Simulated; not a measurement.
# YHg: energy landscapes, part 2 of 2

The task, for YHg: break the symmetry and see whether a relaxation comes back.

DFT PBE, scalar-relativistic, plane waves, PAW. Earlier steps stand in the parts before.

### Step 10. Relaxing from there

The input, input.yaml:

```yaml
crystal:
  lattice:
    - [3.631467353, -0.2794575623, -0.2139307552]
    - [-0.2794575623, 4.0535721542, -0.128595725]
    - [-0.2139307552, -0.128595725, 3.7499384839]
  atoms:
    - { symbol: "Y", position: [0.4594424621, 0.5600668002, 0.4611369723] }
    - { symbol: Hg, position: [0.0405575379, -0.0600668002, 0.0388630277] }
basis:
  ecutwfc: 420
kpoints:
  mp_grid: { grid: [10, 10, 10] }
hamiltonian:
  xc: pbe
scf:
  occupations: { method: gaussian, width: 0.15 }
output:
  forces: true
  stress: true
  eigenvalues: true
relax:
  adjacent_minimum: "off"
  f_tol: 0.01
  max_steps: 80
  cell: { stress_tol: 0.1 }
```

Started as:

```console
> dft run input.yaml --threads 1 --pin off --max-ram 2560MiB --backend cpu --events-out ev --progress --plain --runs-dir out
```

The log of the run:

```text
Warning: RAYON_NUM_THREADS=1 ignored (pool sized by the plan → 1); use --threads N
Engine: dft, x86_64-unknown-linux-gnu
Pseudopotentials: kind: paw
Pseudopotential: Y, paw, valence charge 11, recommended cutoff 420 eV (normal), Y.paw
Pseudopotential: Hg, paw, valence charge 20, recommended cutoff 420 eV (normal), Hg.paw
Functional definition: PBE
  parameter kappa = 0.804
  parameter beta = 0.06672455060314922
  exchange = pbe_x(kappa = kappa, mu = beta*pi^2/3)
  correlation = pbe_c(beta = beta)
Crystal: 2 atoms, lattice volume = 54.647 Å³
Basis set: ecut = 420 eV, 1069 PW (Γ), exchange–correlation on 50×60×54 points (8 copies of the dense FFT grid, shifted against one another)
Bands: 20, of which v1, the nominal top of the filled ones, is band 16 counted from 1 (15 counted from 0)
Symmetry: 1 space group operations
Space group: P1 (ITA 1), of the structure as read, at distance tolerance 3.8e-5 Å
k-points: 504 of 1000 (time reversal used)
Non-local potential: Y, projectors of the file, l = 0: 3, l = 1: 2, l = 2: 2, l = 3: 1
Non-local potential: Hg, projectors of the file, l = 0: 3, l = 1: 2, l = 2: 2, l = 3: 1
PAW form: soft (Blöchl's): semilocal exchange-correlation on the pseudo side does not see the compensation charge
PAW one-centre angular grid: Y, 590 points (default); XC on 64 Gauss nodes
PAW one-centre angular grid: Hg, 590 points (default); XC on 64 Gauss nodes
Initial density: superposition of atomic densities (neutral atoms: chi_scale 0, normalization atom), corrected by the library's trained network
Initial wavefunctions: pseudopotential atomic-orbital guess
Functional: x = pbe(κ = 0.804, μ = 0.2195149727645171), c = pbe(β = 0.06672455060314922)
SCF iter   1: F=—  HF=-17662.672402 eV  |F-HF|=—  |Δ(HF+E_count)|=         —  Δρ=2.09e-3  dr2=2.36e-3  ethr=1.77e-3  ⟨swp⟩=5.4  Hψ=40808  notcnv=0
preconditioner: auto → Kerker (q_TF=auto, 2.482 Å⁻¹)  [metal: Δε(μ)=0.003 eV  Ē_g=8.210 eV  σ=0.150 eV  W_gap=0.01  n_scr=14 (ndim 8)  ℏωp=19.5 eV  f_vac=0.000  D(μ)=1.78/eV (n_scr^D=14)]
SCF iter   2: F=—  HF=-17662.673682 eV  |F-HF|=—  |Δ(HF+E_count)|=   1.28e-3  Δρ=1.31e-3  dr2=1.12e-3  ethr=7.61e-6  ⟨swp⟩=2.0  Hψ=17147  notcnv=0
SCF iter   3: F=—  HF=-17662.673730 eV  |F-HF|=—  |Δ(HF+E_count)|=   4.76e-5  Δρ=2.68e-4  dr2=3.71e-5  ethr=3.61e-6  ⟨swp⟩=3.0  Hψ=16028  notcnv=0
SCF iter   4: F=—  HF=-17662.673731 eV  |F-HF|=—  |Δ(HF+E_count)|=   1.06e-6  Δρ=1.10e-4  dr2=7.61e-6  ethr=1.20e-7  ⟨swp⟩=2.0  Hψ=17413  notcnv=0
SCF iter   5: F=—  HF=-17662.673731 eV  |F-HF|=—  |Δ(HF+E_count)|=   7.82e-7  Δρ=2.93e-5  dr2=5.18e-7  ethr=2.46e-8  ⟨swp⟩=2.9  Hψ=14285  notcnv=0
SCF iter   6: F=-17662.673731 eV  HF=-17662.673731 eV  |F-HF|=2.08e-8  |Δ(HF+E_count)|=   6.06e-8  Δρ=1.05e-5  dr2=7.52e-8  ethr=3.23e-10  ⟨swp⟩=5.1  Hψ=40763  notcnv=0
SCF 1 converged in 6 iterations: F = -17662.673731 eV  dr2 = 7.52e-8
relax step   1: F+E_penalty+E_count = -17662.67373145 eV  Δ(F+E_penalty+E_count) = +0.000e0 eV  max|allowed force component| = 7.919e-1 eV/Å  Δτ_max = 0.0000 Å  P = +2.970 GPa  Ω = 54.647 Å³  (6 SCF iters, dr2 threshold 1.00e-7 eV, accepted)
Crystal: 2 atoms, lattice volume = 54.609 Å³
Basis set: ecut = 420 eV, 1067 PW (Γ), exchange–correlation on 50×60×54 points (8 copies of the dense FFT grid, shifted against one another)
Initial density: handed on by an earlier stage of this run
Initial wavefunctions: those handed on with the density
iter 1 solved again at ethr=1.72e-4 eV; its pass at ethr=3.10e-3 eV (dr2=5.34e-2 eV) is discarded
SCF iter   1: F=—  HF=-17663.016374 eV  |F-HF|=—  |Δ(HF+E_count)|=         —  Δρ=1.07e-2  dr2=5.35e-2  ethr=1.72e-4  ⟨swp⟩=1.0  Hψ=63143  notcnv=0
preconditioner: auto → Kerker (q_TF=auto, 2.483 Å⁻¹)  [metal: Δε(μ)=0.003 eV  Ē_g=8.050 eV  σ=0.150 eV  W_gap=0.01  n_scr=18 (ndim 8)  ℏωp=19.5 eV  f_vac=0.000  D(μ)=2.10/eV (n_scr^D=18)]
SCF iter   2: F=—  HF=-17663.005834 eV  |F-HF|=—  |Δ(HF+E_count)|=   1.05e-2  Δρ=5.97e-3  dr2=1.67e-2  ethr=1.72e-4  ⟨swp⟩=2.0  Hψ=13848  notcnv=0
SCF iter   3: F=—  HF=-17663.002394 eV  |F-HF|=—  |Δ(HF+E_count)|=   3.44e-3  Δρ=1.00e-3  dr2=8.27e-4  ethr=5.40e-5  ⟨swp⟩=2.0  Hψ=13900  notcnv=0
SCF iter   4: F=—  HF=-17663.002324 eV  |F-HF|=—  |Δ(HF+E_count)|=   7.03e-5  Δρ=3.27e-4  dr2=1.03e-4  ethr=2.67e-6  ⟨swp⟩=2.1  Hψ=11714  notcnv=0
SCF iter   5: F=—  HF=-17663.002319 eV  |F-HF|=—  |Δ(HF+E_count)|=   4.23e-6  Δρ=9.06e-5  dr2=5.71e-6  ethr=3.32e-7  ⟨swp⟩=2.0  Hψ=13772  notcnv=0
SCF iter   6: F=—  HF=-17663.002319 eV  |F-HF|=—  |Δ(HF+E_count)|=   2.20e-7  Δρ=1.99e-5  dr2=2.78e-7  ethr=1.84e-8  ⟨swp⟩=2.9  Hψ=17682  notcnv=0
SCF iter   7: F=-17663.002319 eV  HF=-17663.002319 eV  |F-HF|=9.97e-10  |Δ(HF+E_count)|=   4.96e-8  Δρ=4.48e-6  dr2=1.22e-8  ethr=6.45e-10  ⟨swp⟩=5.1  Hψ=39866  notcnv=0
SCF 2 converged in 7 iterations: F = -17663.002319 eV  dr2 = 1.22e-8
relax step   2: F+E_penalty+E_count = -17663.00231910 eV  Δ(F+E_penalty+E_count) = -3.286e-1 eV  max|allowed force component| = 2.794e-1 eV/Å  Δτ_max = 0.1629 Å  P = -1.143 GPa  Ω = 54.609 Å³  energy of the carried Pulay correction = +6.096e-6 eV  (7 SCF iters, dr2 threshold 2.00e-7 eV, accepted)
Crystal: 2 atoms, lattice volume = 52.297 Å³
Basis set: ecut = 420 eV, 1019 PW (Γ), exchange–correlation on 50×60×54 points (8 copies of the dense FFT grid, shifted against one another)
iter 1 solved again at ethr=1.06e-4 eV; its pass at ethr=3.10e-3 eV (dr2=3.30e-2 eV) is discarded
SCF iter   1: F=—  HF=-17663.148267 eV  |F-HF|=—  |Δ(HF+E_count)|=         —  Δρ=7.41e-3  dr2=3.28e-2  ethr=1.06e-4  ⟨swp⟩=1.0  Hψ=61391  notcnv=0
preconditioner: auto → Kerker (q_TF=auto, 2.501 Å⁻¹)  [metal: Δε(μ)=0.002 eV  Ē_g=13.021 eV  σ=0.150 eV  W_gap=0.01  n_scr=18 (ndim 8)  ℏωp=23.5 eV  f_vac=0.000  D(μ)=2.36/eV (n_scr^D=20)]
SCF iter   2: F=—  HF=-17663.141112 eV  |F-HF|=—  |Δ(HF+E_count)|=   7.15e-3  Δρ=3.98e-3  dr2=9.24e-3  ethr=1.06e-4  ⟨swp⟩=2.0  Hψ=13719  notcnv=0
SCF iter   3: F=—  HF=-17663.138722 eV  |F-HF|=—  |Δ(HF+E_count)|=   2.39e-3  Δρ=7.82e-4  dr2=4.67e-4  ethr=2.98e-5  ⟨swp⟩=2.0  Hψ=13883  notcnv=0
SCF iter   4: F=—  HF=-17663.138668 eV  |F-HF|=—  |Δ(HF+E_count)|=   5.34e-5  Δρ=2.41e-4  dr2=4.80e-5  ethr=1.51e-6  ⟨swp⟩=2.1  Hψ=11725  notcnv=0
SCF iter   5: F=—  HF=-17663.138665 eV  |F-HF|=—  |Δ(HF+E_count)|=   3.22e-6  Δρ=6.70e-5  dr2=2.76e-6  ethr=1.55e-7  ⟨swp⟩=2.0  Hψ=13858  notcnv=0
SCF iter   6: F=-17663.138665 eV  HF=-17663.138665 eV  |F-HF|=2.40e-10  |Δ(HF+E_count)|=   2.22e-7  Δρ=1.19e-5  dr2=9.09e-8  ethr=6.45e-10  ⟨swp⟩=3.9  Hψ=46840  notcnv=0
SCF 3 converged in 6 iterations: F = -17663.138665 eV  dr2 = 9.09e-8
relax step   3: F+E_penalty+E_count = -17663.13866498 eV  Δ(F+E_penalty+E_count) = -1.363e-1 eV  max|allowed force component| = 2.019e-1 eV/Å  Δτ_max = 0.0992 Å  P = -0.110 GPa  Ω = 52.297 Å³  energy of the carried Pulay correction = +3.882e-4 eV  (6 SCF iters, dr2 threshold 2.00e-7 eV, accepted)
[... 11 lines left out ...]
relax step   4: F+E_penalty+E_count = -17663.18202284 eV  Δ(F+E_penalty+E_count) = -4.336e-2 eV  max|allowed force component| = 8.084e-3 eV/Å  Δτ_max = 0.0881 Å  P = +0.033 GPa  Ω = 51.761 Å³  energy of the carried Pulay correction = +4.792e-4 eV  (6 SCF iters, dr2 threshold 2.00e-7 eV, accepted)
[... 9 lines left out ...]
relax step   5: F+E_penalty+E_count = -17663.18312308 eV  Δ(F+E_penalty+E_count) = -1.100e-3 eV  max|allowed force component| = 8.489e-5 eV/Å  Δτ_max = 0.0027 Å  P = +0.007 GPa  Ω = 51.782 Å³  energy of the carried Pulay correction = +4.757e-4 eV  (5 SCF iters, dr2 threshold 2.00e-7 eV, accepted)
[... 10 lines left out ...]
relax step   6: F+E_penalty+E_count = -17663.18334831 eV  Δ(F+E_penalty+E_count) = -2.252e-4 eV  max|allowed force component| = 8.528e-5 eV/Å  Δτ_max = 0.0000 Å  P = +0.037 GPa  Ω = 51.782 Å³  stress off target by 1.48e-1 GPa  SCF on the basis re-selected at this cell (its energy is not comparable with the rows above)  (5 SCF iters)
[... 10 lines left out ...]
relax step   7: F+E_penalty+E_count = -17663.18345483 eV  Δ(F+E_penalty+E_count) = -1.065e-4 eV  max|allowed force component| = 5.243e-5 eV/Å  Δτ_max = 0.0000 Å  P = -0.009 GPa  Ω = 51.818 Å³  energy of the carried Pulay correction = -6.337e-6 eV  (5 SCF iters, dr2 threshold 5.47e-8 eV, accepted)
iter 1 solved again at ethr=6.81e-9 eV; its pass at ethr=3.10e-3 eV (dr2=2.11e-6 eV) is discarded
SCF iter   1: F=—  HF=-17663.183456 eV  |F-HF|=—  |Δ(HF+E_count)|=         —  Δρ=1.03e-4  dr2=1.29e-7  ethr=6.81e-9  ⟨swp⟩=4.0  Hψ=70241  notcnv=0
preconditioner: auto → Kerker (q_TF=auto, 2.504 Å⁻¹)  [metal: Δε(μ)=0.048 eV  Ē_g=13.104 eV  σ=0.150 eV  W_gap=0.18  n_scr=18 (ndim 8)  ℏωp=23.6 eV  f_vac=0.000  D(μ)=2.16/eV (n_scr^D=18)]
SCF iter   2: F=—  HF=-17663.183455 eV  |F-HF|=—  |Δ(HF+E_count)|=   4.15e-7  Δρ=5.25e-5  dr2=3.44e-8  ethr=4.16e-10  ⟨swp⟩=1.1  Hψ=10140  notcnv=0
SCF iter   3: F=—  HF=-17663.183463 eV  |F-HF|=—  |Δ(HF+E_count)|=   8.13e-6  Δρ=7.51e-7  dr2=2.73e-10  ethr=1.11e-10  ⟨swp⟩=1.9  Hψ=10728  notcnv=0
SCF iter   4: F=-17663.183463 eV  HF=-17663.183463 eV  |F-HF|=6.18e-11  |Δ(HF+E_count)|=  9.46e-11  Δρ=3.06e-7  dr2=4.43e-11  ethr=1.00e-12  ⟨swp⟩=4.9  Hψ=36928  notcnv=0
SCF 8 converged in 4 iterations: F = -17663.183463 eV  dr2 = 4.43e-11
relax step   8: F+E_penalty+E_count = -17663.18346332 eV  Δ(F+E_penalty+E_count) = -8.494e-6 eV  max|allowed force component| = 5.242e-5 eV/Å  Δτ_max = 0.0000 Å  P = -0.009 GPa  Ω = 51.818 Å³  stress off target by 1.98e-2 GPa  SCF on the basis re-selected at this cell (its energy is not comparable with the rows above)  (4 SCF iters)
basis re-selected at this cell: Δ(F+E_penalty+E_count) = -8.494e-6 eV, ΔP = -0.000 GPa vs the last step (what re-selecting the basis moved, of the pressure what is left beyond the Pulay correction that the steps carried, after the strain that the cell walked since its last selection, with what the two solves' SCF thresholds leave and, on support functions, any second-order correction that the steps lacked; it is no measure of the basis error at this ecutwfc). This SCF's stress stands 1.98e-2 GPa from its target on what of the cell is left free (relax.cell.stress_tol is 1.00e-1 GPa) and its largest allowed force component is 5.24e-5 eV/Å (relax.f_tol is 1.00e-2 eV/Å): within both
SCF converged after 4 iterations
Free energy (F): -17663.183463 eV
Harris-Foulkes:  -17663.183463 eV  (|F-HF|=6.18e-11)
Internal energy: -17663.159186 eV  (E = F + TS)
E sigma→0 (E₀):  -17663.171324 eV
Entropy (-TS):   -0.024278 eV (-12.139 meV/atom)
Fermi energy:    13.303678 eV
--- Per-component energies (eV) ---
  E_band       = -513.773755
  E_kinetic    = 908.269014
  E_local      = -3396.517650  (includes V_loc(G=0)·N_el)
  E_nonlocal   = 118.875993
  E_hartree    = 1405.451700
  E_xc         = -395.149167
  E_vxc        = -463.268382  (∫ρ·V_xc dr)
  E_paw        = -12767.901940  (= ΣΔE_a)
  E_vpaw       = -492.036993  (= ΣTr[D̂ρ^β])
  E_aug_tail   = 0.000944  (compensation charges beyond the density's cutoff)
  E_ewald      = -3536.188079
  E_smearing   = -0.024278  (= −TS)
  E_closure    = 0.000000  (closes the sum)
  Σ components = -17663.183463   (vs F -17663.183463, Δ=0.00e0)
--- Forces (eV/Å), atoms counted from 1 ---
  atom   1  Y      0.00000102     0.00000539    -0.00005242
  atom   2  Hg    -0.00000104    -0.00000538     0.00005242
  max |Σ_I F_I| component: 1.46e-8 eV/Å
--- Stress (GPa, compression-positive) ---
        0.000692       0.004900       0.005419
        0.004900      -0.018437       0.002579
        0.005419       0.002579      -0.008275
  P = ⅓ Tr σ = -0.0087 GPa (-0.087 kbar)
--- Band table (eV; the first three rows and the last of 504) ---
  k-point 0: bands = ["-102.0701", "-50.4769", "-50.4768", "-50.4768", "-29.9855", "-9.8712", "-9.8708", "-9.8706", "5.5193", "5.6673", "5.6677", "6.1959", "6.1964", "6.1968", "13.5524", "13.5537", "16.9448", "16.9458", "16.9469", "17.6171"]
  k-point 1: bands = ["-102.0701", "-50.4770", "-50.4769", "-50.4768", "-29.9842", "-9.8929", "-9.8697", "-9.8691", "5.6416", "5.6807", "5.7289", "6.1854", "6.1862", "6.2018", "13.4936", "13.5345", "16.2384", "16.2439", "16.9236", "16.9834"]
  k-point 2: bands = ["-102.0701", "-50.4776", "-50.4768", "-50.4767", "-29.9807", "-9.9501", "-9.8658", "-9.8652", "5.7154", "5.7776", "6.1210", "6.1579", "6.1587", "6.2160", "13.0235", "13.4848", "15.4425", "15.4488", "16.3670", "16.8655"]
  k-point 503: bands = ["-102.0700", "-50.4788", "-50.4787", "-50.4786", "-29.9460", "-10.0386", "-10.0383", "-10.0379", "5.8859", "5.8862", "5.8864", "6.5826", "6.5833", "11.3648", "11.4268", "11.4273", "11.4280", "17.9659", "17.9691", "18.4626"]
--- Relaxed structure (6 steps of the walk, 6 accepted, 2 SCFs on fresh bases) ---
  F+E_penalty+E_count = -17663.18346332 eV   max|allowed force component| = 5.242e-5 eV/Å   (the final SCF, on the basis selected at the relaxed cell)
  cell:  # Å, volume = 51.8184 Å³
    - [3.7271167990809944, -0.0003235695094433392, -0.00030998760577702344]
    - [-0.0001929327647901269, 3.7292511191649127, -0.00011841051995339913]
    - [-0.0002616114658469393, -0.00015341910690527816, 3.7281155588376884]
  atoms:
    - { symbol: Y, position: [0.49999992674766863, 0.4999996283110556, 0.5000036061161108] }
    - { symbol: Hg, position: [7.325233142368737e-8, 3.716889444077822e-7, -3.6061161107681906e-6] }
```

It took 3 min on 1 thread of Intel Xeon 6975P-C (Granite Rapids), shared host; peak memory 0.84 GiB.

The steps of the relaxation:

| step | E - E(step 1) (eV/cell) | largest force component (eV/Å) | pressure (GPa) | volume (Å³) |
| --- | --- | --- | --- | --- |
| 1 | 0.0000 | 0.7919 | 2.97 | 54.65 |
| 2 | -0.3286 | 0.2794 | -1.14 | 54.61 |
| 3 | -0.4649 | 0.2019 | -0.11 | 52.30 |
| 4 | -0.5083 | 0.0081 | 0.03 | 51.76 |
| 5 | -0.5094 | 0.0001 | 0.01 | 51.78 |
| 6 | -0.5096 | 0.0001 | 0.04 | 51.78 |
| 7 | -0.5097 | 0.0001 | -0.01 | 51.82 |
| 8 | -0.5097 | 0.0001 | -0.01 | 51.82 |

Step 1 is the start. Steps 6, 8 each repeat the geometry before them on a plane-wave basis chosen anew, so the energy can jump there without any move.

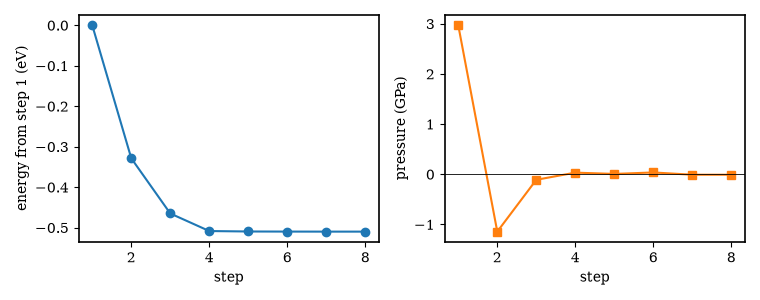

Energy and pressure along the relaxation.

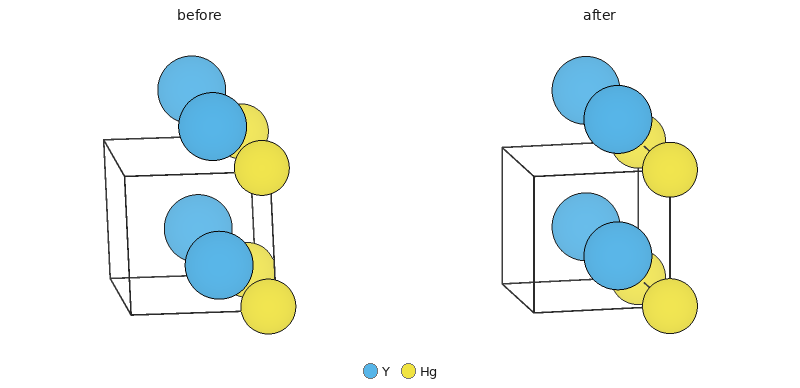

The structure before (left) and after (right) the relaxation, drawn at the same scale.

|  | before | after | change |
| --- | --- | --- | --- |
| a (Å) | 3.648 | 3.727 | +2.2 % |
| b (Å) | 4.065 | 3.729 | -8.3 % |
| c (Å) | 3.758 | 3.728 | -0.8 % |
| α (°) | 93.54 | 90.00 | -3.8 % |
| β (°) | 96.46 | 90.01 | -6.7 % |
| γ (°) | 98.22 | 90.01 | -8.4 % |
| volume (Å³/atom) | 27.32 | 25.91 | -5.2 % |
| shortest distance (Å) | 2.770 | 3.228 | +16.6 % |
| space group (0.01 Å) | P1 | Pm-3m | changed |

### Step 11. Results

What follows sums up all 2 parts. Changes of volume or cell count from the first structure of part 1.

| quantity | value |
| --- | --- |
| cost of the disturbance (symmetry broken, then relaxed, step 4) | 491.8 meV/atom |
| end of the relaxation, from the reference (symmetry broken, then relaxed, step 4) | +0.0 meV/atom |
| final space group (symmetry broken, then relaxed, step 4) | Pm-3m (tolerance 0.05 Å; reference Pm-3m) |
| cost of the disturbance (test of stability by relaxation, step 8) | 254.9 meV/atom |
| end of the relaxation, from the reference (test of stability by relaxation, step 8) | -0.0 meV/atom |
| final space group (test of stability by relaxation, step 8) | Pm-3m (tolerance 0.05 Å; reference Pm-3m) |
| volume change (test of stability by relaxation, step 8) | +0.06 % |
| step 3, run with occupations.method tetrahedron_uncorrected, chi_scale 0.3, width left out (against step 2) | +7.6 meV/atom |

**Reading.** Symmetry broken, then relaxed, step 4: it comes back to the reference (within 1.5 meV/atom), so the structure resists this disturbance. Test of stability by relaxation, step 8: it comes back to the reference (within 1.5 meV/atom), so the structure resists this disturbance. Spin-orbit coupling is left out for Hg.
